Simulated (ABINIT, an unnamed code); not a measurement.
# Aluminum (Fm-3m): electron-phonon coupling, part 6 of 6

Wanted: the coupling constant λ of Aluminum (Fm-3m) at ambient pressure.

ABINIT 10.8.3; DFT PBE, scalar-relativistic, plane waves, PseudoDojo norm-conserving pseudopotentials.

So far, electron-phonon coupling constant: step 10 (coupling on the Fermi surface) 0.533; step 11 (integration Gaussian, broadening 0.005 Ha) 0.572; step 12 (integration Gaussian, broadening 0.01 Ha) 0.472. Also logarithmic mean frequency weighted by the coupling (K): step 10 296; step 11 294; step 12 298.

## (14) Cross-check with the unnamed code

A second program on the same cell, potentials, cutoff and meshes tests the implementation of the phonon response, not its convergence. Its couplings are summed in its own way.

This step: DFT PBE, scalar-relativistic, plane waves, PseudoDojo norm-conserving pseudopotentials (unnamed code).

input.yaml reads:

```yaml
crystal:
  lattice:
    - [0.0, 2.0193645865, 2.0193645865]
    - [2.0193645865, 0.0, 2.0193645865]
    - [2.0193645865, 2.0193645865, 0.0]
  atoms:
    - { symbol: Al, position: [0.0, 0.0, 0.0] }
kpoints:
  mp_grid: { grid: [12, 12, 12] }
hamiltonian:
  xc: pbe
  pseudopotentials: { kind: nc, accuracy: standard }
scf:
  occupations: { method: gaussian, width: 0.27211 }
output:
  eigenvalues: true
basis:
  ecutwfc: 435.382
phonons:
  method: dfpt
  qmesh: [6, 6, 6]
  temperatures: { t_max: 1000, t_step: 50 }
  qpath:
    path:
      - [[0.0, 0.0, 0.0], [0.5, 0.0, 0.5], [0.625, 0.25, 0.625]]
      - [[0.375, 0.375, 0.75], [0.0, 0.0, 0.0], [0.5, 0.5, 0.5], [0.5, 0.25, 0.75], [0.5, 0.0, 0.5]]
    npoints: 10
  electrical_resistivity: { temperatures: [77, 300], mesh: [24, 24, 24] }
```

Run with:

```
$ dft run input.yaml --threads 4 --pin off --max-ram 8192MiB --backend cpu --events-out ev --progress --plain --runs-dir out
```

Numbers of over 12 decimals in the logs are rounded to 6 here.

The program printed:

```text
Warning: basis.ecutwfc = 435.382 eV is below the records' recommended 544.227725 eV, and the density's cutoff is lower with it unless basis.ecutrho_ratio is high enough to keep the records' density cutoff: compare with a run at a higher cutoff
Engine: dft, x86_64-unknown-linux-gnu
Pseudopotentials: kind: nc
Pseudopotential: Al, nc, valence charge 3, recommended cutoff 544.227725 eV (normal), Al.nc.paw (PseudoDojo's, or run here from an input of PseudoDojo's; its table is named by hamiltonian.pseudopotentials.accuracy)
Functional definition: PBE
  parameter kappa = 0.804
  parameter beta = 0.066725
  exchange = pbe_x(kappa = kappa, mu = beta*pi^2/3)
  correlation = pbe_c(beta = beta)
Crystal: 1 atoms, lattice volume = 16.469 Å³
Basis set: ecut = 435.382 eV, 331 PW (Γ), exchange–correlation on 40×40×40 points (8 copies of the dense FFT grid, shifted against one another)
Bands: 6, of which v1, the nominal top of the filled ones, is band 2 counted from 1 (1 counted from 0)
Symmetry: 48 space group operations
k-points: 72 of 1728
Non-local potential: Al, projectors of the file, l = 0: 2, l = 1: 2, l = 2: 2
Initial density: superposition of atomic densities (chi_scale 0.1, normalization cell)
Initial wavefunctions: pseudopotential atomic-orbital guess
Functional: x = pbe(κ = 0.804, μ = 0.219515), c = pbe(β = 0.066725)
SCF iter   1: F=—  HF=-63.097807 eV  |F-HF|=—  |Δ(HF+E_count)|=         —  Δρ=2.19e-2  dr2=7.84e-2  ethr=3.10e-3  ⟨swp⟩=4.6  Hψ=3575  notcnv=0
preconditioner: auto → none  [metal: Δε(μ)=0.171 eV  Ē_g=13.274 eV  σ=0.272 eV  W_gap=0.33  n_scr=0 (ndim 8)  ℏωp=15.8 eV  f_vac=0.000  D(μ)=0.40/eV (n_scr^D=0)]
SCF iter   2: F=—  HF=-63.081458 eV  |F-HF|=—  |Δ(HF+E_count)|=   1.63e-2  Δρ=1.05e-2  dr2=1.77e-2  ethr=2.61e-3  ⟨swp⟩=1.0  Hψ=1008  notcnv=0
SCF iter   3: F=—  HF=-63.076658 eV  |F-HF|=—  |Δ(HF+E_count)|=   4.80e-3  Δρ=1.93e-4  dr2=6.33e-6  ethr=5.89e-4  ⟨swp⟩=1.0  Hψ=403  notcnv=0
SCF iter   4: F=—  HF=-63.076672 eV  |F-HF|=—  |Δ(HF+E_count)|=   1.39e-5  Δρ=1.95e-5  dr2=1.69e-8  ethr=2.11e-7  ⟨swp⟩=2.2  Hψ=533  notcnv=0
SCF iter   5: F=—  HF=-63.076673 eV  |F-HF|=—  |Δ(HF+E_count)|=   6.47e-7  Δρ=3.19e-6  dr2=6.80e-10  ethr=5.64e-10  ⟨swp⟩=2.1  Hψ=513  notcnv=0
SCF iter   6: F=-63.076673 eV  HF=-63.076673 eV  |F-HF|=1.24e-12  |Δ(HF+E_count)|=  8.15e-10  Δρ=1.54e-7  dr2=3.60e-12  ethr=1.00e-12  ⟨swp⟩=5.9  Hψ=1963  notcnv=0
SCF 1 converged in 6 iterations: F = -63.076673 eV  dr2 = 3.60e-12
NSCF: frozen V_eff on 72 k-points
NSCF: frozen V_eff on 163 k-points
DFPT response loops at q = (0, 0, 0) (fractional): preconditioner auto → Kerker (q_TF=auto, 2.054 Å⁻¹) (partly filled bands, converged f_vac=0.000); β = 1.00, the filter's whole step (`scf.mixing.beta` (0.50) is not read by the response loops under this deck's `scf.mixing.preconditioner`; to damp them name `kerker` or `kerker_dos`, under which they read `scf.mixing.beta`, and type it under 1.00, their step now; both keys bind the ground state too); Broyden in place of MSR1
NSCF: frozen V_eff on 1872 k-points
DFPT response loops at q = (0, 0, 0.166667) (fractional): mixed as the last ones told, above
NSCF: frozen V_eff on 1872 k-points
DFPT response loops at q = (0, 0, 0.333333) (fractional): mixed as the last ones told, above
NSCF: frozen V_eff on 952 k-points
DFPT response loops at q = (0, 0, -0.5) (fractional): mixed as the last ones told, above
NSCF: frozen V_eff on 1020 k-points
DFPT response loops at q = (0, 0.166667, 0.166667) (fractional): mixed as the last ones told, above
NSCF: frozen V_eff on 3456 k-points
DFPT response loops at q = (0, 0.166667, 0.333333) (fractional): mixed as the last ones told, above
NSCF: frozen V_eff on 3456 k-points
DFPT response loops at q = (0, 0.166667, -0.5) (fractional): mixed as the last ones told, above
NSCF: frozen V_eff on 3456 k-points
DFPT response loops at q = (0, 0.166667, -0.333333) (fractional): mixed as the last ones told, above
NSCF: frozen V_eff on 1872 k-points
DFPT response loops at q = (0, 0.166667, -0.166667) (fractional): mixed as the last ones told, above
NSCF: frozen V_eff on 1020 k-points
DFPT response loops at q = (0, 0.333333, 0.333333) (fractional): mixed as the last ones told, above
NSCF: frozen V_eff on 3456 k-points
DFPT response loops at q = (0, 0.333333, -0.5) (fractional): mixed as the last ones told, above
NSCF: frozen V_eff on 1872 k-points
DFPT response loops at q = (0, 0.333333, -0.333333) (fractional): mixed as the last ones told, above
NSCF: frozen V_eff on 560 k-points
DFPT response loops at q = (0, -0.5, -0.5) (fractional): mixed as the last ones told, above
NSCF: frozen V_eff on 1872 k-points
DFPT response loops at q = (0.166667, 0.333333, -0.5) (fractional): mixed as the last ones told, above
NSCF: frozen V_eff on 3456 k-points
DFPT response loops at q = (0.166667, 0.333333, -0.333333) (fractional): mixed as the last ones told, above
NSCF: frozen V_eff on 1020 k-points
DFPT response loops at q = (0.166667, -0.5, -0.333333) (fractional): mixed as the last ones told, above
SCF iter   1: F=—  HF=-63.097807 eV  |F-HF|=—  |Δ(HF+E_count)|=         —  Δρ=2.19e-2  dr2=7.84e-2  ethr=3.10e-3  ⟨swp⟩=4.6  Hψ=3575  notcnv=0
SCF iter   2: F=—  HF=-63.081458 eV  |F-HF|=—  |Δ(HF+E_count)|=   1.63e-2  Δρ=1.05e-2  dr2=1.77e-2  ethr=2.61e-3  ⟨swp⟩=1.0  Hψ=1008  notcnv=0
SCF iter   3: F=—  HF=-63.076658 eV  |F-HF|=—  |Δ(HF+E_count)|=   4.80e-3  Δρ=1.93e-4  dr2=6.33e-6  ethr=5.89e-4  ⟨swp⟩=1.0  Hψ=403  notcnv=0
SCF iter   4: F=—  HF=-63.076672 eV  |F-HF|=—  |Δ(HF+E_count)|=   1.39e-5  Δρ=1.95e-5  dr2=1.69e-8  ethr=2.11e-7  ⟨swp⟩=2.2  Hψ=533  notcnv=0
SCF iter   5: F=—  HF=-63.076673 eV  |F-HF|=—  |Δ(HF+E_count)|=   6.47e-7  Δρ=3.19e-6  dr2=6.80e-10  ethr=5.64e-10  ⟨swp⟩=2.1  Hψ=513  notcnv=0
SCF iter   6: F=-63.076673 eV  HF=-63.076673 eV  |F-HF|=1.24e-12  |Δ(HF+E_count)|=  8.15e-10  Δρ=1.55e-7  dr2=3.60e-12  ethr=1.00e-12  ⟨swp⟩=1.9  Hψ=1126  notcnv=0
SCF 2 converged in 6 iterations: F = -63.076673 eV  dr2 = 3.60e-12
NSCF: frozen V_eff on 72 k-points
NSCF: frozen V_eff on 413 k-points
[...]
SCF converged after 6 iterations
Free energy (F): -63.076673 eV
Harris-Foulkes:  -63.076673 eV  (|F-HF|=1.24e-12)
Internal energy: -63.062233 eV  (E = F + TS)
E sigma→0 (E₀):  -63.069453 eV
Entropy (-TS):   -0.014440 eV (-14.440 meV/atom)
Fermi energy:    7.854431 eV
--- Per-component energies (eV) ---
  E_band       = 10.553472
  E_kinetic    = 23.261214
  E_local      = 6.374262  (includes V_loc(G=0)·N_el)
  E_nonlocal   = 10.252975
  E_hartree    = 0.100694
  E_xc         = -29.490678
  E_vxc        = -29.536367  (∫ρ·V_xc dr)
  E_ewald      = -73.560701
[...]
--- Phonons (Γ-DFPT): 1 representative perturbation + reference (Σ response iterations 4) ---
  ASR residual: 1.060e-4 → 0.000e0 eV/Å²; symmetrization residual: 2.711e-20 eV/Å²
  ASR residual per site (eV/Å²): 1.06e-4
  Γ frequencies (cm⁻¹): 0.00 0.00 0.00
--- Phonons (arbitrary-q DFPT): 16 irreducible q on the 6×6×6 mesh ---
  q = [0.0000, 0.0000, 0.0000] (star 1, of the zone-centre solve; hermiticity 2.44e-27, symmetrization 6.40e-16): 0.00 0.00 0.00
  q = [0.0000, 0.0000, 0.1667] (star 8, 1 solved perturbation on 936 of 1728 k-point pairs; hermiticity 3.74e-14, symmetrization 2.73e-14, the responses' own estimated error 6.5e-8 eV/Å²): 77.32 77.32 159.37
  q = [0.0000, 0.0000, 0.3333] (star 8, 1 solved perturbation on 936 of 1728 k-point pairs; hermiticity 3.47e-11, symmetrization 1.73e-11, the responses' own estimated error 1.9e-7 eV/Å²): 130.80 130.80 276.36
  q = [0.0000, 0.0000, -0.5000] (star 4, 1 solved perturbation on 476 of 1728 k-point pairs; hermiticity 2.16e-11, symmetrization 1.08e-11, the responses' own estimated error 1.4e-7 eV/Å²): 140.13 140.13 312.30
  q = [0.0000, 0.1667, 0.1667] (star 6, 2 solved perturbations in 804 linear systems a pass and spin channel, the states on 510 of 1728 k-point pairs; hermiticity 3.06e-15, symmetrization 7.75e-16, the responses' own estimated error 8.2e-8 eV/Å²): 95.03 95.03 171.23
  q = [0.0000, 0.1667, 0.3333] (star 24, 2 solved perturbations in 2664 linear systems a pass and spin channel, the states on 1728 of 1728 k-point pairs; hermiticity 2.27e-10, symmetrization 1.94e-11, the responses' own estimated error 1.4e-7 eV/Å²): 140.22 154.19 253.78
  q = [0.0000, 0.1667, -0.5000] (star 24, 2 solved perturbations in 2664 linear systems a pass and spin channel, the states on 1728 of 1728 k-point pairs; hermiticity 1.42e-10, symmetrization 4.91e-11, the responses' own estimated error 1.1e-7 eV/Å²): 155.72 193.69 302.38
  q = [0.0000, 0.1667, -0.3333] (star 24, 2 solved perturbations in 2664 linear systems a pass and spin channel, the states on 1728 of 1728 k-point pairs; hermiticity 6.48e-11, symmetrization 1.12e-11, the responses' own estimated error 1.4e-7 eV/Å²): 152.59 195.77 293.40
  q = [0.0000, 0.1667, -0.1667] (star 12, 2 solved perturbations in 1446 linear systems a pass and spin channel, the states on 936 of 1728 k-point pairs; hermiticity 1.75e-15, symmetrization 2.06e-15, the responses' own estimated error 9.0e-8 eV/Å²): 118.36 143.48 219.20
  q = [0.0000, 0.3333, 0.3333] (star 6, 2 solved perturbations in 804 linear systems a pass and spin channel, the states on 510 of 1728 k-point pairs; hermiticity 6.92e-12, symmetrization 2.95e-12, the responses' own estimated error 1.4e-7 eV/Å²): 161.60 161.60 263.56
  q = [0.0000, 0.3333, -0.5000] (star 24, 2 solved perturbations in 2664 linear systems a pass and spin channel, the states on 1728 of 1728 k-point pairs; hermiticity 8.91e-11, symmetrization 3.92e-11, the responses' own estimated error 1.5e-7 eV/Å²): 185.48 221.20 300.90
  q = [0.0000, 0.3333, -0.3333] (star 12, 2 solved perturbations in 1446 linear systems a pass and spin channel, the states on 936 of 1728 k-point pairs; hermiticity 8.92e-11, symmetrization 4.59e-11, the responses' own estimated error 1.4e-7 eV/Å²): 180.24 275.93 279.05
  q = [0.0000, -0.5000, -0.5000] (star 3, 2 solved perturbations in 443 linear systems a pass and spin channel, the states on 280 of 1728 k-point pairs; hermiticity 1.81e-11, symmetrization 1.49e-11, the responses' own estimated error 1.2e-7 eV/Å²): 196.09 196.09 331.59
  q = [0.1667, 0.3333, -0.5000] (star 24, 3 solved perturbations on 936 of 1728 k-point pairs; hermiticity 1.53e-10, symmetrization 6.98e-12, the responses' own estimated error 1.2e-7 eV/Å²): 175.33 210.98 290.44
  q = [0.1667, 0.3333, -0.3333] (star 24, 2 solved perturbations in 2604 linear systems a pass and spin channel, the states on 1728 of 1728 k-point pairs; hermiticity 4.03e-11, symmetrization 9.24e-13, the responses' own estimated error 1.2e-7 eV/Å²): 187.32 250.01 292.93
  q = [0.1667, -0.5000, -0.3333] (star 12, 3 solved perturbations on 510 of 1728 k-point pairs; hermiticity 1.01e-11, symmetrization 6.56e-12, the responses' own estimated error 2.0e-7 eV/Å²): 213.13 235.46 286.95
  sum rule: each row above includes the acoustic sum rule's correction from the zone centre's row sums; it moved no ω² by more than (1.03 cm⁻¹)²
  mesh force constants: q→R imaginary residual 1.30e-16; ASR residual 1.060e-4 → 0.000e0 eV/Å²; symmetrization residual 5.329e-15 eV/Å²
  interpolated dispersion: 62 rows × 3 modes
  density of states and harmonic sums: on the 30×30×30 q-mesh, interpolated from the force constants of a 6×6×6 supercell (no non-analytic term)
  largest difference from the sums on the solved wave vectors: F 3.51e-3 eV, S 4.70e-6 and C_V 1.19e-6 eV/K
  zero-point energy: 0.038893 eV/cell   skipped modes (ω ≤ 0): 3   left out of the sums: 3.70e-5 of the cell's modes: C_V's classical limit lies that fraction below 3 k_B per atom; for a crystal, a wire or a layer, F and S can be off by more, and a phonons.interpolated_qmesh denser along its periods is the remedy for the sampling
--- Electrical resistivity: potentials and phonons of a 6×6×6 supercell ---
  scattering by harmonic phonons alone, with no dipole-dipole term; scattering by other electrons, impurities, surfaces and spin disorder is left out, and so is spin–orbit coupling
  the resistivity is that of a variational response, whose dependence on the energy is improved iteratively
  at the Fermi level of each mesh (of a tensor a third of its trace):
           mesh   spin    states/(eV spin)  plasma energy (eV)         λ      λ_tr    ħω_log (meV)
       24×24×24                     0.2021             12.5431    0.4383    0.3562          24.448
       12×12×12                     0.1834             12.2577    0.3942    0.3157          25.081
          6×6×6                     0.1808             10.4234    0.3786    0.3213          26.162
  resistivity on the deck's mesh, µΩ·cm:
     T (K)       trace/3  mesh converged            xx            yy            zz    lowest order   relaxation time
     77.00     2.1197e-1              no     2.1197e-1     2.1197e-1     2.1197e-1       2.6947e-1         2.2200e-1
    300.00      2.4770e0              no      2.4770e0      2.4770e0      2.4770e0        2.5167e0          2.9791e0
  mean free path at 77 K (of a tensor a third of its trace): 300 nm by what each carries, 236 by the Fermi surface alone
  Hall coefficient in a weak field at 77 K (a third of the trace): -2.824e-11 m³/C (as a tensor it moves by 3.1 % between the two finest meshes); by each state's relaxation time: -3.426e-11 m³/C; by a constant relaxation time: -1.814e-11 m³/C
  mean free path at 300 K (of a tensor a third of its trace): 21.3 nm by what each carries, 20.2 by the Fermi surface alone
  Hall coefficient in a weak field at 300 K (a third of the trace): -3.094e-11 m³/C (as a tensor it moves by 2.0 % between the two finest meshes); by each state's relaxation time: -3.717e-11 m³/C; by a constant relaxation time: -1.763e-11 m³/C
  the resistivity times a path that all electrons share, by the Fermi surface of the deck's mesh alone (a third of the trace): 5.002e-16 Ω·m²
  not converged in the mesh (λ; λ_tr; the resistivity at 77 K by 8.87 %; the resistivity at 300 K by 7.37 %): between neighbouring meshes, the two finest first, λ moves by 10.06 % and 3.97 %, λ_tr by 11.37 % and 1.80 % and the resistivity by up to 8.87 % and 38.65 %; an estimate, no bound, puts it up to 2.1e-7 % above the Boltzmann equation's exact value after up to 4 iterations (at most 30 are made, fewer where the estimate is under 1.0e-6 % of each spin channel's own resistivity)
  vibrations of 216 cells: unjudged by the run; compare a larger repeat
  the changes of the potential over all sites missed a rigid shift's by 0.00 % (the site terms' by 0.00 %)
  at the force constants' own smearing the fine mesh and the k-points of their solves give squared frequencies that differ by 8.3 % of the larger at the most, at (0, 0.3333, 0.3333)
```

It took 2.8 min on 4 threads of Intel Xeon Platinum 8375C at 2.90GHz (Ice Lake), shared host; peak memory 5.3 GiB; 11 min of CPU time.

Numbers from this step:

```
sum-rule residual before enforcement                : 1.06e-4 eV/Å²
mean frequency                                      : 209.1 cm⁻¹
Debye temperature (second moment)                   : 406 K
logarithmic mean frequency                          : 198.3 cm⁻¹
electron-phonon coupling constant                   : 0.4383
logarithmic mean frequency weighted by the coupling : 283.7 K
zero-point energy per atom                          : 38.89 meV
heat capacity at 300 K                              : 22.81 J/(mol atoms K)
vibrational entropy at 300 K                        : 27.30 J/(mol atoms K)
```

The alpha^2 F has structure finer than the step of the table below, so its rows give means over 2.5 meV, whole bins alone (the curve runs from 0.077 to 39.6 meV). Peaks (meV: height): 24.09: 0.251, 36.02: 0.705.

Alpha^2 F against phonon energy; means over each step:

| phonon energy (meV) | alpha^2 F |
| --- | --- |
| 2.5 | 0.00123 |
| 5.0 | 0.00573 |
| 7.5 | 0.0133 |
| 10.0 | 0.0222 |
| 12.5 | 0.0328 |
| 15.0 | 0.0480 |
| 17.5 | 0.104 |
| 20.0 | 0.155 |
| 22.5 | 0.193 |
| 25.0 | 0.196 |
| 27.5 | 0.175 |
| 30.0 | 0.219 |
| 32.5 | 0.211 |
| 35.0 | 0.509 |
| 37.5 | 0.392 |

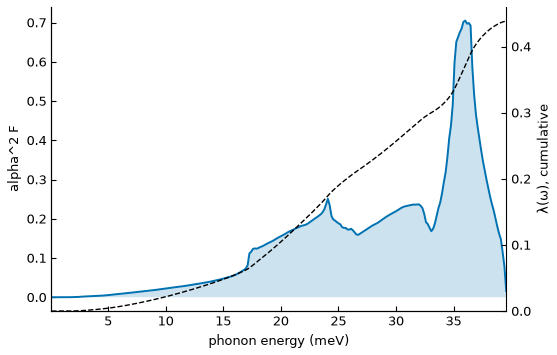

Alpha^2 F against phonon energy. The dashed line is the running λ.

## (15) The two compared: ABINIT PseudoDojo and the unnamed code, PseudoDojo

Worked out from the results:

```yaml
root_mean_square_difference: 0 cm⁻¹
largest_difference: 0.01 cm⁻¹
root_mean_square_difference_on_the_path: 0 cm⁻¹
largest_difference_on_the_path: 0.1 cm⁻¹
```

The two runs side by side. Further quantities:

```
 quantity  ABINIT PseudoDojo  unnamed, PseudoDojo
        λ             0.5333               0.438
ω_log (K)              295.9               283.7
```

The interpolated bands of the two lie on top of each other.

At the solved wavevectors the largest difference (acoustic modes at Γ apart) is 0.003 % of the highest mode; λ differs by 22 %.

## (16) Summary of results

```yaml
space_group_after_relaxation: Fm-3m
volume_per_atom: 16.5 Å³
q_mesh: 6×6×6
lowest_mode_on_the_q_mesh_acoustic_ones_at_the_zone_centre_apart: 77.3 cm⁻¹
zero_point_energy_per_atom: 38.9 meV
heat_capacity_at_300_k: 22.8 J/(mol atoms K)
vibrational_entropy_at_300_k: 27.3 J/(mol atoms K)
electron_phonon_coupling_constant: 0.533
logarithmic_mean_frequency_weighted_by_the_coupling: 295.9 K
density_of_states_at_the_fermi_level: 0.383 states/eV/cell
imaginary_modes_on_the_q_mesh: none
largest_difference_from_dft_pseudodojo: 0.01 cm⁻¹
```

**Reading.** These meshes don't fix the electron-phonon coupling of Aluminum (Fm-3m): λ on the q mesh runs from 0.47 to 0.57 with the way of summing. Aluminum (Fm-3m) is dynamically stable on the 6×6×6 mesh; its spectrum reaches 332 cm⁻¹. λ is 0.53 by tetrahedra on the dense mesh and 0.44 by the unnamed code's sums without a broadening; neither is converged in the meshes. ABINIT PseudoDojo and the unnamed code, PseudoDojo agree to 0.01 cm⁻¹ (0.003 % of the highest mode compared) on all solved modes but the acoustic ones at Γ. These are harmonic frequencies at zero temperature: anharmonic shifts and linewidths and thermal expansion are left out. In a metal the frequencies hang on the k mesh and the smearing, most of all near Kohn anomalies. The unnamed code warns that the cutoff lies 20 % under the one recommended for these files; agreement at one cutoff is not convergence.

[Host names and launcher messages were left out of these logs when they were recorded.]

[Logs are printed without paths, hosts, clocks, repeated set-up lines and the standing remarks that a program may print on its own settings, such as how far it seeks lower states.]

[Hosts, paths, dates, database ids (printed as entryN), source tags and the programs' standing remarks are cut or masked in the printed files.]
